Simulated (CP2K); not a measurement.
# CHFO (formyl fluoride) at HF/3-21G

Aim: the vertical singlet–triplet gap of CHFO (formyl fluoride) at HF/3-21G, from 2 runs. 

The calculation is run with CP2K 2026.2.

3 further runs of the same task are left out: 3 set aside as unsound or not needed.

**Experimental background.**

From NIST CCCBDB, for the gas: dipole moment 2.02 D.

How close the calculation comes is told below.

### Step 1. Starting point

The species is CHFO (4 atoms), meant as a singlet with charge 0. As SMILES, `O=CF`. The coordinates come from a PBE0-D4/def2-TZVP relaxation.

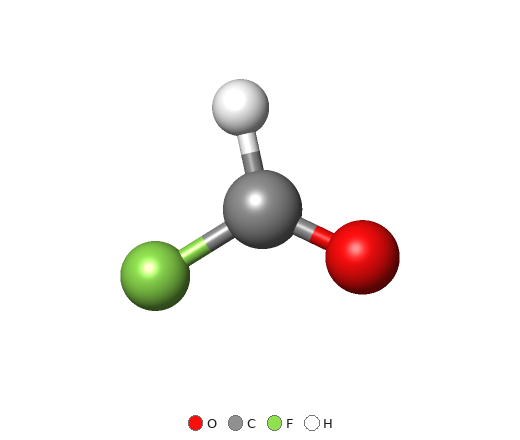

Viewed from a chosen angle; oxygen red, carbon grey, fluorine green, hydrogen white.

### Step 2. A single-point energy at HF/3-21G

Contents of molecule.xyz:

```xyz
4

O     -0.889340     0.201180     0.827740
C     -0.046400     0.067520     0.021620
F      0.585200    -1.091810    -0.181820
H      0.350540     0.823120    -0.667550
```

Contents of mol.inp:

```
&FORCE_EVAL
    METHOD Quickstep
    &DFT
        BASIS_SET_FILE_NAME ./3_21g.basis
        POTENTIAL_FILE_NAME POTENTIAL
        CHARGE 0
        MULTIPLICITY 1
        &QS
            METHOD GAPW
            EPS_DEFAULT 1.0E-10
        &END QS
        &MGRID
            CUTOFF 280
            REL_CUTOFF 50
            NGRIDS 4
        &END MGRID
        &POISSON
            PERIODIC NONE
            POISSON_SOLVER MULTIPOLE
        &END POISSON
        &SCF
            SCF_GUESS ATOMIC
            EPS_SCF 1.0E-07
            MAX_SCF 150
            ADDED_MOS 10
            &DIAGONALIZATION
                ALGORITHM STANDARD
            &END DIAGONALIZATION
            &MIXING
                METHOD DIRECT_P_MIXING
                ALPHA 0.4
            &END MIXING
        &END SCF
        &XC
            &XC_FUNCTIONAL NONE
            &END XC_FUNCTIONAL
            &HF
                FRACTION 1
                &SCREENING
                    EPS_SCHWARZ 1.0E-10
                    SCREEN_ON_INITIAL_P F
                &END SCREENING
                &INTERACTION_POTENTIAL
                    POTENTIAL_TYPE COULOMB
                &END INTERACTION_POTENTIAL
                &MEMORY
                    MAX_MEMORY 1050
                &END MEMORY
            &END HF
        &END XC
        &PRINT
            &MOMENTS
                PERIODIC F
                REFERENCE COM
                MAX_MOMENT 1
            &END MOMENTS
            &MO ON
                ENERGIES T
                OCCUPATION_NUMBERS T
                NDIGITS 6
                &EACH
                    QS_SCF 0
                &END EACH
                ADD_LAST NUMERIC
            &END MO
            &LOWDIN ON
            &END LOWDIN
            &HIRSHFELD OFF
            &END HIRSHFELD
        &END PRINT
    &END DFT
    &SUBSYS
        &CELL
            ABC [angstrom] 8.5 8.9 8.5
            PERIODIC NONE
        &END CELL
        &TOPOLOGY
            COORD_FILE_NAME molecule.xyz
            COORD_FILE_FORMAT XYZ
            &CENTER_COORDINATES
            &END CENTER_COORDINATES
        &END TOPOLOGY
        &KIND O
            BASIS_SET 3-21G
            POTENTIAL ALL
            LEBEDEV_GRID 194
            RADIAL_GRID 100
        &END KIND
        &KIND C
            BASIS_SET 3-21G
            POTENTIAL ALL
            LEBEDEV_GRID 194
            RADIAL_GRID 100
        &END KIND
        &KIND F
            BASIS_SET 3-21G
            POTENTIAL ALL
            LEBEDEV_GRID 194
            RADIAL_GRID 100
        &END KIND
        &KIND H
            BASIS_SET 3-21G
            POTENTIAL ALL
            LEBEDEV_GRID 194
            RADIAL_GRID 100
        &END KIND
    &END SUBSYS
&END FORCE_EVAL

&GLOBAL
    PROJECT_NAME mol
    RUN_TYPE ENERGY
    PRINT_LEVEL MEDIUM
&END GLOBAL
```

On the command line:

```console
OMP_NUM_THREADS=1 cp2k.psmp mol.inp > mol.out
```

Log, shortened:

```text
CP2K| version string:                                       CP2K version 2026.2
[...]
 GLOBAL| Method name                                                        CP2K
[...]
 GLOBAL| Run type                                                         ENERGY
[...]
 DFT| Spin restricted Kohn-Sham (RKS) calculation                            RKS
 DFT| Multiplicity                                                             1
[...]
 DFT| Charge                                                                   0
[...]
 QS| Method:                                                                GAPW
[...]
 QS| Density cutoff [a.u.]:                                                140.0
[...]
 QS| Relative density cutoff [a.u.]:                                        25.0
[...]
                             - Atoms:                                          4
[...]
                             - Spherical basis functions:                     29
[...]
 Number of electrons:                                                         24
[...]
     1 P_Mix/Diag. 0.40E+00    0.5     0.85765144      -212.1188162592 -2.12E+02
[...]
    19 DIIS/Diag.  0.23E-06    0.1     0.00000007      -211.5705971522 -2.27E-13
  *** SCF run converged in    19 steps ***
[...]
  Overlap energy of the core charge distribution:               0.00000539737155
  Self energy of the core charge distribution:               -207.99673049058734
  Core Hamiltonian energy:                                    -17.22679874468288
  Hartree energy:                                              56.18026041078558
  Exchange-correlation energy:                                  0.00000000000000
  Hartree-Fock Exchange energy:                               -23.76660723742155
[...]
                     Mulliken Population Analysis
 #  Atom  Element  Kind  Atomic population                           Net charge
       1     O        1          8.516228                             -0.516228
       2     C        2          5.322745                              0.677255
       3     F        3          9.385413                             -0.385413
       4     H        4          0.775614                              0.224386
 # Total charge                             24.000000                 -0.000000
[...]
  Dipole moment [Debye]
    X=  0.1142691E+01 Y=  0.1365505E+01 Z= -0.1678169E+01  Total=      2.4467533
 ENERGY| Total FORCE_EVAL ( QS ) energy [hartree]           -211.570597152185627
[...]
```

Run time: 3.6 s. Hardware: 1 thread of Arm Neoverse V2, shared host; peak memory 0.39 GiB.

### Step 3. The triplet at the same level

mol.inp, as its differences from that of step 2:

```diff
@@ -1,3 +1,8 @@
+&GLOBAL
+    PROJECT mol
+    RUN_TYPE ENERGY
+    PRINT_LEVEL MEDIUM
+&END GLOBAL
 &FORCE_EVAL
-    METHOD Quickstep
+    METHOD QS
     &DFT
@@ -5,4 +10,4 @@
         POTENTIAL_FILE_NAME POTENTIAL
-        CHARGE 0
-        MULTIPLICITY 1
+        MULTIPLICITY 3
+        UKS T
         &QS
@@ -24,3 +29,3 @@
             MAX_SCF 150
-            ADDED_MOS 10
+            ADDED_MOS 3
             &DIAGONALIZATION
@@ -40,7 +45,3 @@
                     EPS_SCHWARZ 1.0E-10
-                    SCREEN_ON_INITIAL_P F
                 &END SCREENING
-                &INTERACTION_POTENTIAL
-                    POTENTIAL_TYPE COULOMB
-                &END INTERACTION_POTENTIAL
                 &MEMORY
@@ -73,11 +74,11 @@
         &CELL
-            ABC [angstrom] 8.5 8.9 8.5
+            ABC 8.5 8.9 8.5
             PERIODIC NONE
         &END CELL
-        &TOPOLOGY
-            COORD_FILE_NAME molecule.xyz
-            COORD_FILE_FORMAT XYZ
-            &CENTER_COORDINATES
-            &END CENTER_COORDINATES
-        &END TOPOLOGY
+        &COORD
+            O      3.512730     4.785525     4.997645
+            C      4.355670     4.651865     4.191525
+            F      4.987270     3.492535     3.988085
+            H      4.752610     5.407465     3.502355
+        &END COORD
         &KIND O
@@ -108,7 +109 @@
 &END FORCE_EVAL
-
-&GLOBAL
-    PROJECT_NAME mol
-    RUN_TYPE ENERGY
-    PRINT_LEVEL MEDIUM
-&END GLOBAL
```

On the command line:

```console
OMP_NUM_THREADS=1 cp2k.psmp -i mol.inp -o mol.out
```

Log, shortened:

```text
CP2K| version string:                                       CP2K version 2026.2
[...]
 GLOBAL| Method name                                                        CP2K
[...]
 GLOBAL| Run type                                                         ENERGY
[...]
 DFT| Spin unrestricted (spin-polarized) Kohn-Sham calculation               UKS
 DFT| Multiplicity                                                             3
[...]
 DFT| Charge                                                                   0
[...]
 QS| Method:                                                                GAPW
[...]
 QS| Density cutoff [a.u.]:                                                140.0
[...]
 QS| Relative density cutoff [a.u.]:                                        25.0
[...]
                             - Atoms:                                          4
[...]
                             - Spherical basis functions:                     29
[...]
 Number of electrons:                                                         13
[...]
     1 P_Mix/Diag. 0.40E+00    0.5     0.47572075      -212.2827108151 -2.12E+02
[...]
    27 DIIS/Diag.  0.67E-06    0.2     0.00000010      -211.4148110528 -1.11E-12
  *** SCF run converged in    27 steps ***
[...]
  Overlap energy of the core charge distribution:               0.00000539737155
  Self energy of the core charge distribution:               -207.99673049058734
  Core Hamiltonian energy:                                    -16.77058876553269
  Hartree energy:                                              55.90301910914943
  Exchange-correlation energy:                                  0.00000000000000
  Hartree-Fock Exchange energy:                               -23.87877959085452
[...]
  Ideal and single determinant S**2 :                    2.000000       2.010360
[...]
                     Mulliken Population Analysis
 #  Atom  Element  Kind  Atomic population (alpha,beta) Net charge  Spin moment
       1     O        1         4.696578     3.597190    -0.293768     1.099387
       2     C        2         3.216437     2.385266     0.398297     0.831171
       3     F        3         4.728729     4.641476    -0.370205     0.087253
       4     H        4         0.358256     0.376068     0.265676    -0.017811
 # Total charge and spin       13.000000    11.000000    -0.000000     2.000000
[...]
 ENERGY| Total FORCE_EVAL ( QS ) energy [hartree]           -211.414811052835404
[...]
```

It took 6.6 s on 1 thread of Arm Neoverse V2, shared host; peak memory 0.4 GiB.

### Step 4. Outcome

Level: HF/3-21G.

| quantity | value |
| --- | --- |
| singlet: total energy | -211.57060 Eh |
| singlet: dipole moment | 2.45 D |
| singlet: HOMO energy | -13.61 eV |
| singlet: LUMO energy | 4.19 eV |
| singlet: HOMO–LUMO gap | 17.79 eV |
| triplet: total energy | -211.41481 Eh |
| triplet: dipole moment | 1.57 D |
| triplet: HOMO energy (highest over α and β) | -8.05 eV |
| triplet: LUMO energy (lowest over α and β) | 0.79 eV |
| triplet: ⟨S²⟩ | 2.010 |
| vertical energy of the triplet above the singlet | 4.239 eV |

In words: At this shape the triplet lies 4.24 eV (409 kJ/mol) above the singlet. At HF/3-21G: Experiment gives 2.02 D for the dipole moment (NIST CCCBDB), so the computed value is 0.43 D (21 %) too high.
